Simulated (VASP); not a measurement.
# Density of states of Bi

Bi (space group P2₁/m, No. 11), a = 4.575 Å, b = 4.562 Å, c = 6.589 Å and β = 90.5°. An r²SCAN calculation by VASP (9 × 9 × 6 k-points). The cell was relaxed with r²SCAN. Zero is the Fermi level.

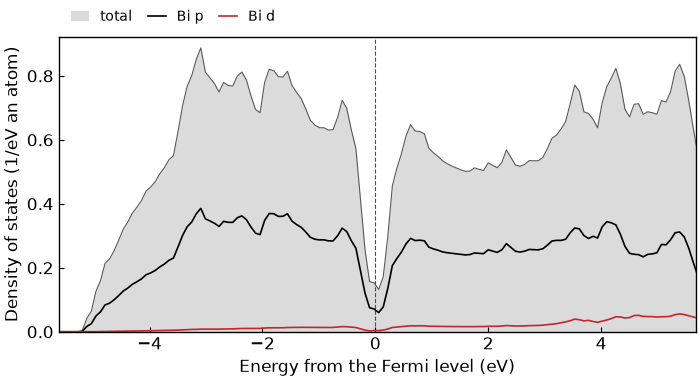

The density of states at the Fermi level is 0.15 per eV and atom. That is little: over the 2 eV below, the mean is 0.64, so the Fermi level sits in a dip. By $\gamma = \pi^2 k_B^2 N(E_F)/3$ this means an electronic heat capacity of 0.36 mJ/(mol K²) times the temperature, before electron–phonon coupling raises it. The filled states reach without a break from zero down to about −5.1 eV and hold 3 electrons an atom; taken together they are mainly Bi p (about 45 %). The run's other 12 electrons an atom lie deeper. The curves by orbital and the shares of the total count only what lies inside spheres round the atoms; the rest lies between them. No spin–orbit coupling is included, which for Bi changes the states noticeably. This is not the usual form of Bi, which has the space group R3̄m.

Measured cost: 5.4 min on 4 MPI ranks of Intel Xeon 6975P-C (Granite Rapids), shared host (VASP, SCF and DOS, r2SCAN, Bi, 4 atoms, k-mesh 9×9×6, cutoff 400 eV).
